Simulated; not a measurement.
## Single-point calculation of BH3Se

System: BH3Se.
Method: RKS SPW92 (LDA)/def2-TZVPP.

The geometry comes from this level: PBE0-D4/def2-TZVP.

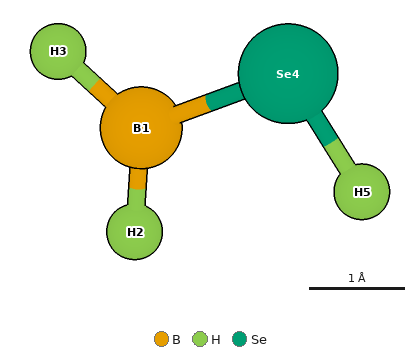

Fig. 1: The structure (ball-and-stick view, seen at a tilt; atoms are numbered from 1 in the order of the input).

**Input**
```yaml
crystal:
  periodic: [false, false, false]
  atoms:
    - {symbol: B, position_ang: [-0.181538, -0.832213, 0.169644]}
    - {symbol: H, position_ang: [0.854384, -1.303953, -0.173926]}
    - {symbol: H, position_ang: [-1.208143, -1.027055, -0.401550]}
    - {symbol: Se, position_ang: [-0.286152, 0.296545, 1.692665]}
    - {symbol: H, position_ang: [1.136167, 0.260464, 2.062382]}
basis:
  gaussian: {orbitals: def2-TZVPP}
hamiltonian: {xc: lda}
```

Run on 4 threads of Intel Xeon @ 2.50GHz, 180 GiB of memory available, shared host.

Run as:
```bash
dft run in.yaml --threads 4 --pin off --events-out ev --progress --plain --max-ram 9574MiB
```

**Output**
```
Functional definition: SPW92
  name "SPW92"
  cite "Dirac, Proc. Camb. Phil. Soc. 26, 376 (1930) doi:10.1017/S0305004100016108"
  cite "Slater, Phys. Rev. 81, 385 (1951) doi:10.1103/PhysRev.81.385"
  cite "Perdew & Wang, Phys. Rev. B 45, 13244 (1992) doi:10.1103/PhysRevB.45.13244"
  exchange = slater_x
  correlation = pw_c
733 factors; their error is unknown
mean field evaluation 1: about -65968.2771 eV, gradient 4.2e1 eV
mean field evaluation 2: about -65960.4490 eV, gradient 6.1e1 eV
mean field evaluation 4: about -65973.3502 eV, gradient 3.1e0 eV
mean field evaluation 8: about -65973.3719 eV, gradient 3.4e-2 eV
mean field evaluation 16: about -65973.3389 eV, gradient 2.0e-5 eV
mean field -65973.33888134 eV, -2424.4754855542 hartree, gradient 2.0e-5 eV, S^2 0.000000; 0 other end points of the search recorded, 0 dependent functions left out
reference -65973.33891399 eV, -2424.4754867538 hartree; 21, 21 occupied and 100, 100 virtual orbitals, 733 factors
Total energy: -65973.33891399 eV, -2424.4754867538 hartree
```

**Key numbers**

```json
{"quantity": "outcome", "value": "converged"}
{"quantity": "total energy", "value": "−65973.3389 eV"}
{"quantity": "SCF solution under orbital rotations", "value": "stable"}
{"quantity": "wall time", "value": "1.4 s (CPU time 2.3 s)"}
{"quantity": "peak memory", "value": "0.4 GiB"}
```
